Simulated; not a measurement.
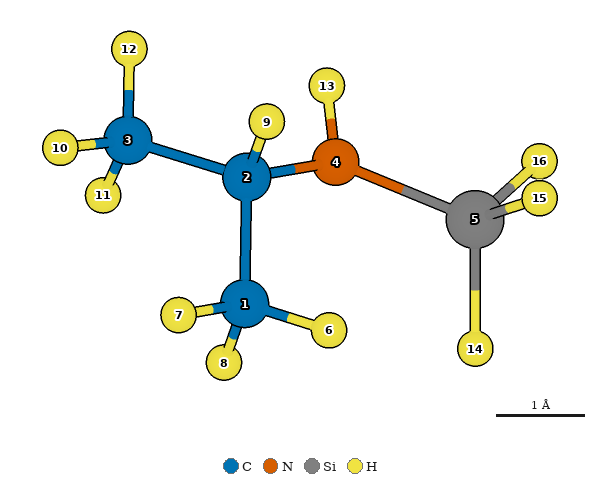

*The starting structure (ball-and-stick view, seen at a tilt; atoms are numbered from 1 in the order of the input).*

Bond lengths as drawn: C–C 1.52 Å, C–H 1.09 to 1.10 Å, C–N 1.46 Å, H–N 1.01 Å, H–Si 1.49 to 1.50 Å and N–Si 1.72 Å.

**Run report: C3H11NSi, molecular dynamics (part 1 of 2)**

The run: molecular dynamics of C3H11NSi, SMILES CC(C)N[SiH3]. Method and program: RKS r2SCAN/def2-SVP.

The geometry comes from this level: PBE0-D4/def2-TZVP. Figures and captions count atoms from 1; the log counts them from 0 in places.

**Input**
```yaml
crystal:
  periodic: [false, false, false]
  atoms:
    - {symbol: C, position_ang: [0.212056, 0.510303, -1.362300]}
    - {symbol: C, position_ang: [0.634600, 0.260874, 0.074156]}
    - {symbol: C, position_ang: [1.884232, -0.599263, 0.134197]}
    - {symbol: N, position_ang: [-0.442129, -0.385860, 0.809776]}
    - {symbol: Si, position_ang: [-2.108424, 0.032651, 0.732944]}
    - {symbol: H, position_ang: [-0.668535, 1.157153, -1.419569]}
    - {symbol: H, position_ang: [1.014481, 1.003300, -1.914727]}
    - {symbol: H, position_ang: [-0.027039, -0.433193, -1.859805]}
    - {symbol: H, position_ang: [0.874903, 1.238224, 0.524771]}
    - {symbol: H, position_ang: [2.716739, -0.114240, -0.380771]}
    - {symbol: H, position_ang: [1.699511, -1.569005, -0.335332]}
    - {symbol: H, position_ang: [2.190443, -0.775140, 1.169502]}
    - {symbol: H, position_ang: [-0.133243, -0.770779, 1.689366]}
    - {symbol: H, position_ang: [-2.726611, -0.365399, -0.559947]}
    - {symbol: H, position_ang: [-2.378082, 1.493963, 0.899788]}
    - {symbol: H, position_ang: [-2.765903, -0.705990, 1.842451]}
basis:
  gaussian: {orbitals: def2-SVP}
hamiltonian: {xc: {name: r2SCAN}}
md: {timestep: 0.5 fs, n_steps: 20, ensemble: nve, temperature: 500, initial_velocities: maxwell_boltzmann, seed: 588}
```

Hardware: 4 threads of Intel Xeon @ 2.50GHz, 15 GiB of memory available, shared host.

Launched with:
```bash
dft run in.yaml --threads 4 --pin off --events-out ev --progress --plain --max-ram 11315MiB
```

**Output**
```
Functional definition: r2SCAN
  name "r2SCAN"
  cite "Furness, Kaplan, Ning, Perdew & Sun, J. Phys. Chem. Lett. 11, 8208 (2020) doi:10.1021/acs.jpclett.0c02405"
  cite "Furness, Kaplan, Ning, Perdew & Sun, J. Phys. Chem. Lett. 11, 9248 (2020) doi:10.1021/acs.jpclett.0c03077"
  parent r2scan
  parameter k0 = 0.174
  parameter k1 = 0.065
  parameter a1 = 4.9479
  exchange = r2scan_x(k0 = k0, k1 = k1, a1 = a1)
  correlation = r2scan_c
1480 factors; their error is unknown
mean field evaluation 1: about -12637.5502 eV, gradient 6.9e1 eV
mean field evaluation 2: about -12618.5700 eV, gradient 1.1e2 eV
mean field evaluation 4: about -12648.8025 eV, gradient 6.3e0 eV
mean field evaluation 8: about -12648.8957 eV, gradient 1.6e-1 eV
mean field evaluation 16: about -12648.8076 eV, gradient 4.8e-4 eV
mean field -12648.80760585 eV, -464.8351058452 hartree, gradient 1.2e-5 eV, S^2 0.000000; 0 other end points of the search recorded, 0 dependent functions left out
the calculation of the forces begins
reference -12648.80761748 eV, -464.8351062728 hartree; 25, 25 occupied and 104, 104 virtual orbitals, 1480 factors
md step     0: t =     0.00 fs  T =   500.0 K  F+E_penalty+E_count = -12648.80760585 eV  E_kin = 0.904820 eV  conserved = -12647.90278586 eV  (29 SCF iters)
these checks for a lower state are left out or cut short: starts, cluster_reference, orbital_swaps, neighbouring_geometries, increment
1480 factors; their error is unknown
mean field -12648.78032075 eV, -464.8341031362 hartree, gradient 2.1e-5 eV, S^2 0.000000; 0 other end points of the search recorded, 0 dependent functions left out
[... from here on the field's lines of each further geometry are left out, up to the last ...]
md step     1: t =     0.50 fs  T =   485.2 K  F+E_penalty+E_count = -12648.78032075 eV  E_kin = 0.878057 eV  conserved = -12647.90226412 eV  (30 SCF iters)
md step     2: t =     1.00 fs  T =   448.6 K  F+E_penalty+E_count = -12648.71292663 eV  E_kin = 0.811830 eV  conserved = -12647.90109632 eV  (30 SCF iters)
md step     3: t =     1.50 fs  T =   399.9 K  F+E_penalty+E_count = -12648.62342875 eV  E_kin = 0.723678 eV  conserved = -12647.89975092 eV  (30 SCF iters)
md step     4: t =     2.00 fs  T =   350.3 K  F+E_penalty+E_count = -12648.53263329 eV  E_kin = 0.633891 eV  conserved = -12647.89874180 eV  (30 SCF iters)
md step     5: t =     2.50 fs  T =   308.3 K  F+E_penalty+E_count = -12648.45634078 eV  E_kin = 0.557972 eV  conserved = -12647.89836889 eV  (30 SCF iters)
md step     6: t =     3.00 fs  T =   277.5 K  F+E_penalty+E_count = -12648.40071266 eV  E_kin = 0.502126 eV  conserved = -12647.89858687 eV  (30 SCF iters)
md step     7: t =     3.50 fs  T =   256.2 K  F+E_penalty+E_count = -12648.36276466 eV  E_kin = 0.463667 eV  conserved = -12647.89909763 eV  (30 SCF iters)
md step     8: t =     4.00 fs  T =   240.4 K  F+E_penalty+E_count = -12648.33470499 eV  E_kin = 0.435127 eV  conserved = -12647.89957762 eV  (30 SCF iters)
md step     9: t =     4.50 fs  T =   226.0 K  F+E_penalty+E_count = -12648.30885950 eV  E_kin = 0.409013 eV  conserved = -12647.89984668 eV  (30 SCF iters)
md step    10: t =     5.00 fs  T =   210.4 K  F+E_penalty+E_count = -12648.28063351 eV  E_kin = 0.380750 eV  conserved = -12647.89988368 eV  (30 SCF iters)
md step    11: t =     5.50 fs  T =   193.1 K  F+E_penalty+E_count = -12648.24911540 eV  E_kin = 0.349372 eV  conserved = -12647.89974300 eV  (30 SCF iters)
md step    12: t =     6.00 fs  T =   175.2 K  F+E_penalty+E_count = -12648.21645596 eV  E_kin = 0.316989 eV  conserved = -12647.89946661 eV  (29 SCF iters)
md step    13: t =     6.50 fs  T =   159.3 K  F+E_penalty+E_count = -12648.18725420 eV  E_kin = 0.288191 eV  conserved = -12647.89906367 eV  (29 SCF iters)
md step    14: t =     7.00 fs  T =   149.0 K  F+E_penalty+E_count = -12648.16825502 eV  E_kin = 0.269691 eV  conserved = -12647.89856420 eV  (30 SCF iters)
md step    15: t =     7.50 fs  T =   148.9 K  F+E_penalty+E_count = -12648.16762868 eV  E_kin = 0.269534 eV  conserved = -12647.89809467 eV  (30 SCF iters)
md step    16: t =     8.00 fs  T =   163.0 K  F+E_penalty+E_count = -12648.19281366 eV  E_kin = 0.294924 eV  conserved = -12647.89788992 eV  (30 SCF iters)
md step    17: t =     8.50 fs  T =   192.7 K  F+E_penalty+E_count = -12648.24687039 eV  E_kin = 0.348685 eV  conserved = -12647.89818513 eV  (30 SCF iters)
md step    18: t =     9.00 fs  T =   235.4 K  F+E_penalty+E_count = -12648.32502464 eV  E_kin = 0.425990 eV  conserved = -12647.89903484 eV  (30 SCF iters)
md step    19: t =     9.50 fs  T =   283.9 K  F+E_penalty+E_count = -12648.41398212 eV  E_kin = 0.513761 eV  conserved = -12647.90022161 eV  (31 SCF iters)
the calculation of the forces begins
reference -12648.49532952 eV, -464.8236299018 hartree; 25, 25 occupied and 104, 104 virtual orbitals, 1480 factors
1480 factors; their error is unknown
mean field evaluation 192: about -12648.5839 eV, gradient 1.7e-1 eV
mean field -12648.49531792 eV, -464.8236294754 hartree, gradient 3.0e-5 eV, S^2 0.000000; 1 other end points of the search recorded, 0 dependent functions left out
the calculation of the forces begins
reference -12648.49532952 eV, -464.8236299018 hartree; 25, 25 occupied and 104, 104 virtual orbitals, 1480 factors
md step    20: t =    10.00 fs  T =   328.2 K  F+E_penalty+E_count = -12648.49531792 eV  E_kin = 0.593980 eV  conserved = -12647.90133766 eV  (31 SCF iters)
```

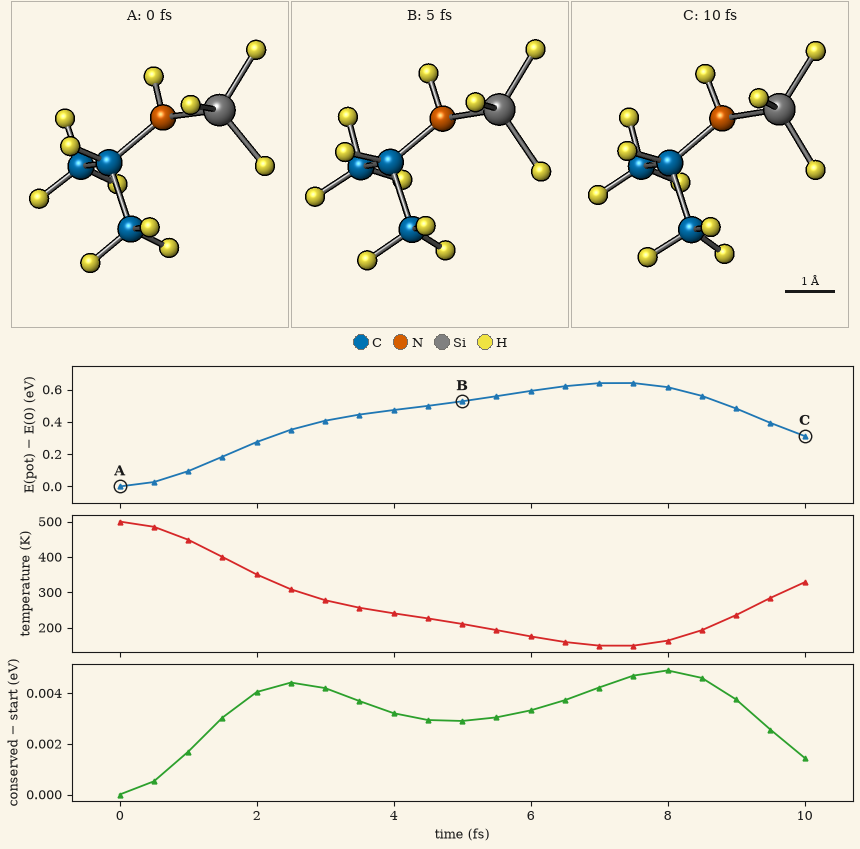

*Frames of the molecular dynamics (ball-and-stick, seen at a tilt) above the curves, on which the letters mark them.*

The trajectory kept here has 21 frames over 10 fs. The temperature starts at 500 K, ranges from 149 to 500 K and averages 204 K over the second half. The potential energy ends 0.312 eV above its first value. The conserved quantity stays within 0.0049 eV. After an unweighted best fit of the last frame on the first, the root-mean-square displacement is 0.14 Å, and H13 has moved furthest (0.33 Å).

```
Total energy: -12648.49532952 eV, -464.8236299018 hartree
Atom 0 at     0.218086     0.492324    -1.374791 Å, force    -0.376577     0.202248     0.200099 eV/Å
Atom 1 at     0.621693     0.251593     0.066220 Å, force     1.027882     0.231111    -0.856259 eV/Å
Atom 2 at     1.878720    -0.607949     0.133354 Å, force    -1.261575    -0.751128     0.215130 eV/Å
Atom 3 at    -0.426580    -0.384378     0.790060 Å, force    -0.671864     0.363041     0.680288 eV/Å
Atom 4 at    -2.113555     0.034527     0.746102 Å, force    -0.116160     0.171433     0.139939 eV/Å
Atom 5 at    -0.679177     1.149842    -1.412765 Å, force     0.015471    -0.553553    -0.208583 eV/Å
Atom 6 at     0.996550     1.111193    -1.780996 Å, force     0.746954     0.324476    -0.789156 eV/Å
Atom 7 at     0.127007    -0.447488    -1.964834 Å, force    -0.262519     0.432401     0.225534 eV/Å
Atom 8 at     0.956373     1.247657     0.446470 Å, force    -0.518431     0.037358     0.336414 eV/Å
Atom 9 at     2.710012    -0.084740    -0.297067 Å, force     0.846228     0.129456    -0.636996 eV/Å
Atom 10 at     1.638736    -1.594995    -0.315525 Å, force     0.445185     0.293145    -0.188467 eV/Å
Atom 11 at     2.108354    -0.816002     1.173654 Å, force     0.262329    -0.033863     0.609065 eV/Å
Atom 12 at    -0.162258    -0.441711     1.759427 Å, force     0.292870    -0.426236     0.699958 eV/Å
Atom 13 at    -2.577247    -0.213512    -0.614628 Å, force    -0.454841    -0.346878    -0.467647 eV/Å
Atom 14 at    -2.579087     1.452812     1.009636 Å, force     0.258535    -0.096882     0.151926 eV/Å
Atom 15 at    -2.668084    -0.848704     1.813157 Å, force    -0.233486     0.023870    -0.111244 eV/Å
Dipole moment:     0.218663     0.095637     0.085180 e Å
```

**Trajectory as extended XYZ (Å, eV, eV/Å), 21 frames, from step=0 to step=20**
```
16
Properties=species:S:1:pos:R:3:forces:R:3 step=0 time_fs=0.0 energy=-12648.80761 temperature=500.0
C     0.2121    0.5103   -1.3623    0.0570   0.0210   0.0984
C     0.6346    0.2609    0.0742   -0.0254  -0.1617  -0.0600
C     1.8842   -0.5993    0.1342   -0.0650   0.0879  -0.0074
N    -0.4421   -0.3859    0.8098    0.1504  -0.0976  -0.1458
Si   -2.1084    0.0327    0.7329   -0.2937   0.0578  -0.0287
H    -0.6685    1.1572   -1.4196   -0.2410   0.1821  -0.0269
H     1.0145    1.0033   -1.9147    0.2116   0.1435  -0.1694
H    -0.0270   -0.4332   -1.8598   -0.0727  -0.2724  -0.1431
H     0.8749    1.2382    0.5248    0.1052   0.3287   0.1316
H     2.7167   -0.1142   -0.3808    0.2432   0.1242  -0.1349
H     1.6995   -1.5690   -0.3353   -0.0548  -0.2779  -0.1248
H     2.1904   -0.7751    1.1695    0.0914  -0.0534   0.2821
H    -0.1332   -0.7708    1.6894    0.1174  -0.1401   0.3266
H    -2.7266   -0.3654   -0.5599   -0.0947  -0.0313  -0.1105
H    -2.3781    1.4940    0.8998   -0.0637   0.1501   0.0217
H    -2.7659   -0.7060    1.8425   -0.0652  -0.0609   0.0911
16
Properties=species:S:1:pos:R:3:forces:R:3 step=1 time_fs=0.5 energy=-12648.78032 temperature=485.2
C     0.2099    0.5070   -1.3635    0.7636   0.6066   0.2418
C     0.6311    0.2597    0.0756    0.2378  -0.1931  -0.2834
C     1.8839   -0.6008    0.1328    0.2981   0.6988   0.2320
N    -0.4409   -0.3857    0.8072    0.0095  -0.0187  -0.1886
Si   -2.1081    0.0328    0.7342   -0.3865   0.0111  -0.2110
H    -0.6542    1.1638   -1.4126   -0.5280   0.2371  -0.0858
H     1.0191    1.0220   -1.9110   -0.0563  -0.1069   0.0268
H    -0.0073   -0.4278   -1.8551   -0.2558  -0.6686  -0.4247
H     0.8923    1.2343    0.5110    0.0112   0.4486   0.2557
H     2.7273   -0.0950   -0.3783   -0.1576  -0.2086   0.0692
H     1.6869   -1.5608   -0.3201   -0.0335  -0.6913  -0.4163
H     2.1851   -0.7819    1.1747    0.0623   0.0142   0.1143
H    -0.1360   -0.7503    1.6924    0.1825  -0.2209   0.5044
H    -2.7207   -0.3575   -0.5754   -0.0332  -0.0072   0.0652
H    -2.3900    1.4914    0.9028   -0.0464   0.1521   0.0401
H    -2.7594   -0.7137    1.8435   -0.0676  -0.0533   0.0604
16
Properties=species:S:1:pos:R:3:forces:R:3 step=2 time_fs=1.0 energy=-12648.71293 temperature=448.6
C     0.2079    0.5038   -1.3647    1.3769   1.1722   0.3852
C     0.6276    0.2585    0.0769    0.5107  -0.1776  -0.4858
C     1.8836   -0.6021    0.1314    0.6188   1.2476   0.4814
N    -0.4397   -0.3855    0.8046   -0.1083   0.0236  -0.1559
Si   -2.1079    0.0329    0.7354   -0.4790  -0.0281  -0.3829
H    -0.6410    1.1711   -1.4059   -0.7714   0.2674  -0.1422
H     1.0236    1.0404   -1.9072   -0.2978  -0.3500   0.1980
H     0.0119   -0.4241   -1.8514   -0.4149  -1.0265  -0.6855
H     0.9097    1.2315    0.4978   -0.0908   0.5239   0.3568
H     2.7375   -0.0762   -0.3756   -0.5122  -0.5205   0.2377
H     1.6743   -1.5542   -0.3058   -0.0155  -1.0653  -0.6778
H     2.1800   -0.7885    1.1801    0.0343   0.0828  -0.0570
H    -0.1384   -0.7303    1.6966    0.2208  -0.2663   0.6092
H    -2.7148   -0.3495   -0.5907    0.0234   0.0134   0.2353
H    -2.4021    1.4892    0.9060   -0.0272   0.1459   0.0571
H    -2.7530   -0.7215    1.8447   -0.0676  -0.0425   0.0264
16
Properties=species:S:1:pos:R:3:forces:R:3 step=3 time_fs=1.5 energy=-12648.62343 temperature=399.9
C     0.2062    0.5008   -1.3657    1.8482   1.6567   0.5044
C     0.6242    0.2572    0.0781    0.7910  -0.1117  -0.6624
C     1.8834   -0.6032    0.1301    0.8617   1.6638   0.7083
N    -0.4385   -0.3853    0.8020   -0.1969   0.0278  -0.0318
Si   -2.1076    0.0330    0.7366   -0.5680  -0.0584  -0.5391
H    -0.6298    1.1789   -1.3995   -0.9514   0.2580  -0.1948
H     1.0274    1.0580   -1.9029   -0.4946  -0.5696   0.3325
H     0.0301   -0.4228   -1.8493   -0.5382  -1.2855  -0.8915
H     0.9270    1.2300    0.4855   -0.2025   0.5480   0.4321
H     2.7465   -0.0587   -0.3724   -0.7998  -0.7936   0.3615
H     1.6615   -1.5502   -0.2932    0.0115  -1.3412  -0.8817
H     2.1749   -0.7950    1.1855    0.0107   0.1483  -0.2170
H    -0.1402   -0.7109    1.7023    0.2276  -0.2750   0.6230
H    -2.7089   -0.3416   -0.6055    0.0727   0.0293   0.3935
H    -2.4143    1.4874    0.9092   -0.0064   0.1319   0.0726
H    -2.7468   -0.7294    1.8459   -0.0657  -0.0288  -0.0097
16
Properties=species:S:1:pos:R:3:forces:R:3 step=4 time_fs=2.0 energy=-12648.53263 temperature=350.3
C     0.2048    0.4981   -1.3667    2.1515   2.0064   0.5734
C     0.6210    0.2560    0.0793    1.0745   0.0007  -0.8117
C     1.8834   -0.6040    0.1289    1.0028   1.8917   0.8828
N    -0.4373   -0.3851    0.7993   -0.2556  -0.0006   0.1846
Si   -2.1074    0.0331    0.7377   -0.6504  -0.0790  -0.6755
H    -0.6208    1.1874   -1.3936   -1.0562   0.1990  -0.2429
H     1.0300    1.0742   -1.8978   -0.6368  -0.7541   0.4254
H     0.0469   -0.4246   -1.8493   -0.6199  -1.3922  -1.0123
H     0.9437    1.2297    0.4742   -0.3238   0.5209   0.4820
H     2.7536   -0.0431   -0.3683   -1.0108  -1.0169   0.4381
H     1.6489   -1.5494   -0.2827    0.0609  -1.4687  -1.0069
H     2.1699   -0.8012    1.1903   -0.0060   0.2075  -0.3543
H    -0.1415   -0.6922    1.7095    0.2036  -0.2523   0.5426
H    -2.7028   -0.3336   -0.6193    0.1128   0.0396   0.5347
H    -2.4264    1.4859    0.9127    0.0160   0.1111   0.0867
H    -2.7408   -0.7374    1.8471   -0.0627  -0.0132  -0.0466
16
Properties=species:S:1:pos:R:3:forces:R:3 step=5 time_fs=2.5 energy=-12648.45634 temperature=308.3
C     0.2039    0.4959   -1.3676    2.2847   2.1892   0.5756
C     0.6179    0.2547    0.0802    1.3544   0.1492  -0.9353
C     1.8837   -0.6044    0.1280    1.0291   1.9045   0.9872
N    -0.4362   -0.3849    0.7967   -0.2883  -0.0507   0.4785
Si   -2.1073    0.0332    0.7388   -0.7238  -0.0899  -0.7898
H    -0.6143    1.1964   -1.3883   -1.0837   0.0883  -0.2859
H     1.0311    1.0886   -1.8917   -0.7212  -0.8967   0.4756
H     0.0623   -0.4297   -1.8518   -0.6618  -1.3186  -1.0308
H     0.9597    1.2308    0.4641   -0.4522   0.4495   0.5094
H     2.7582   -0.0300   -0.3631   -1.1426  -1.1844   0.4694
H     1.6363   -1.5521   -0.2745    0.1428  -1.4218  -1.0456
H     2.1648   -0.8068    1.1942   -0.0147   0.2577  -0.4605
H    -0.1423   -0.6741    1.7180    0.1544  -0.2086   0.3806
H    -2.6964   -0.3255   -0.6318    0.1428   0.0441   0.6554
H    -2.4385    1.4846    0.9163    0.0397   0.0847   0.0994
H    -2.7349   -0.7454    1.8482   -0.0593   0.0038  -0.0831
16
Properties=species:S:1:pos:R:3:forces:R:3 step=6 time_fs=3.0 energy=-12648.40071 temperature=277.5
C     0.2034    0.4941   -1.3683    2.2646   2.2029   0.5114
C     0.6152    0.2535    0.0810    1.6221   0.3186  -1.0365
C     1.8841   -0.6044    0.1272    0.9393   1.7113   1.0207
N    -0.4351   -0.3848    0.7942   -0.3027  -0.1094   0.8230
Si   -2.1073    0.0333    0.7398   -0.7860  -0.0919  -0.8806
H    -0.6104    1.2056   -1.3837   -1.0415  -0.0683  -0.3234
H     1.0305    1.1008   -1.8844   -0.7479  -0.9933   0.4846
H     0.0761   -0.4379   -1.8568   -0.6722  -1.0721  -0.9485
H     0.9745    1.2328    0.4551   -0.5832   0.3450   0.5190
H     2.7602   -0.0196   -0.3568   -1.1956  -1.2928   0.4583
H     1.6241   -1.5582   -0.2689    0.2589  -1.2085  -1.0050
H     2.1597   -0.8118    1.1971   -0.0150   0.2967  -0.5304
H    -0.1427   -0.6565    1.7274    0.0892  -0.1562   0.1616
H    -2.6897   -0.3173   -0.6427    0.1621   0.0426   0.7531
H    -2.4506    1.4835    0.9202    0.0642   0.0541   0.1107
H    -2.7292   -0.7534    1.8491   -0.0563   0.0213  -0.1181
```

The run behind this (16 atoms in its input) took 50 s on 4 threads of Intel Xeon Platinum 8259CL. The machine was shared with other jobs. The program was a development build.
